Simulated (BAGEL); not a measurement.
**CHCl2F (dichlorofluoromethane): PBE0/def2-SVP (density fitting with qzvpp-jkfit)**

We compute energy and gradient of CHCl2F (dichlorofluoromethane). 

The calculation is run with BAGEL 1.2.2.

3 further runs of the same task are left out: 3 set aside as unsound or not needed.

**The experiment to reproduce.**

NIST CCCBDB quotes, for the gas: dipole moment 1.29 D.

The runs below are set against these values where they give the same quantity.

## Step 1: Starting point

The species is CHCl2F (5 atoms), meant as a singlet with charge 0. SMILES: `FC(Cl)Cl`. The coordinates come from a PBE0-D4/def2-TZVP relaxation.

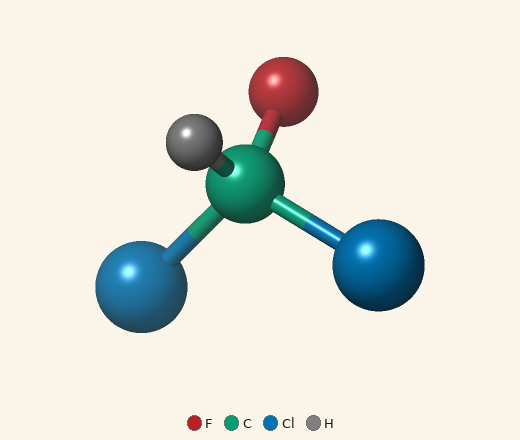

Viewed from a chosen angle; fluorine red, carbon teal, chlorine blue, hydrogen grey.

## Step 2: Energy and forces at PBE0/def2-SVP (density fitting with qzvpp-jkfit)

File input.json:

```json
{ "bagel" : [

{
  "title" : "molecule",
  "basis" : "svp",
  "df_basis" : "qzvpp-jkfit",
  "angstrom" : true,
  "geometry" : [
    { "atom" : "F", "xyz" : [      -0.590600,       0.132500,       1.230400 ] },
    { "atom" : "C", "xyz" : [       0.006400,       0.099400,       0.030700 ] },
    { "atom" : "Cl", "xyz" : [       1.459900,      -0.886800,       0.126900 ] },
    { "atom" : "Cl", "xyz" : [      -1.120400,      -0.525200,      -1.167100 ] },
    { "atom" : "H", "xyz" : [       0.294600,       1.106400,      -0.262500 ] }
  ]
},

{
  "title" : "force",
  "method" : [
    {
      "title" : "ks",
      "xc_func" : "pbe0"
    }
  ]
}

]}
```

Run with:

```sh
$ BAGEL_NUM_THREADS=1 BAGEL input.json > input.out
```

What it wrote:

```text
* using 1 threads per process

  ===============================================================
  ===============================================================

  *** Geometry ***

  { "atom" : "F", "xyz" : [     -1.116072,      0.250389,      2.325119 ] },
  { "atom" : "C", "xyz" : [      0.012094,      0.187839,      0.058015 ] },
  { "atom" : "Cl", "xyz" : [      2.758811,     -1.675809,      0.239806 ] },
  { "atom" : "Cl", "xyz" : [     -2.117249,     -0.992484,     -2.205499 ] },
  { "atom" : "H", "xyz" : [      0.556713,      2.090793,     -0.496053 ] },

  Number of auxiliary basis functions:      426

  Since a DF basis is specified, we compute 2- and 3-index integrals:
    o Being stored without compression. Storage requirement is 0.016 GB

  Number of basis functions:       69
  Number of electrons      :       50

    * METHOD: MOLECULE                             0.13

  The gradients will be computed analytically.

  *** Kohn-Sham DFT ***

    * Removing 8759 points whose weight is below 1.00e-10
    * Grid points: 65771

  === Nuclear Repulsion ===
   211.9542605243

       - DIIS with orbital gradients will be used.

  === KS iteration (pbe0 / svp) ===
      0      -1038.38601621          0.12814053           0.21
      1      -1044.80218651          0.14309207           0.20
      2      -1038.13964519          0.17361695           0.20
      3      -1055.26598220          0.07266824           0.20
      4      -1057.71043704          0.03205964           0.20
      5      -1058.08595785          0.00609947           0.20
      6      -1058.08814657          0.00459757           0.20
      7      -1058.09717096          0.00127077           0.20
      8      -1058.09765833          0.00015479           0.20
      9      -1058.09766608          0.00002361           0.20
     10      -1058.09766628          0.00000515           0.20
     11      -1058.09766629          0.00000091           0.20
     12      -1058.09766629          0.00000019           0.20
     13      -1058.09766629          0.00000015           0.20
     14      -1058.09766629          0.00000004           0.20
     15      -1058.09766629          0.00000001           0.20
    * SCF iteration converged.

    * Permanent dipole moment:
           (   -0.162910,    -0.453915,     0.198021) a.u.

  * Nuclear energy gradient

    o Atom   0
        x         -0.0018975403
        y         -0.0003217342
        z          0.0036916343
    o Atom   1
        x          0.0046553464
        y          0.0049272634
        z         -0.0079095948
    o Atom   2
        x         -0.0026194585
        y          0.0012547219
        z         -0.0000225786
    o Atom   3
        x          0.0017924927
        y          0.0006259568
        z          0.0021880384
    o Atom   4
        x         -0.0019436787
        y         -0.0064871296
        z          0.0020721233
  * Gradient computed with                              2.16

    * METHOD: FORCE                                5.58

  ===============================================================
```

Run time: 6 s. Hardware: 1 thread of Arm Neoverse V2, shared host; peak memory 0.61 GiB.

## Step 3: Results

At PBE0/def2-SVP (density fitting with qzvpp-jkfit):

| quantity | value |
| --- | --- |
| total energy | -1058.09767 Eh |
| dipole moment | 1.33 D |
| largest force on an atom | 0.536 eV/Å |

What this shows: The largest force is 0.54 eV/Å: the shape isn't a stationary point for this species at this level. Experiment gives 1.29 D for the dipole moment (NIST CCCBDB), so the computed value is 0.04 D (2.7 %) too high.
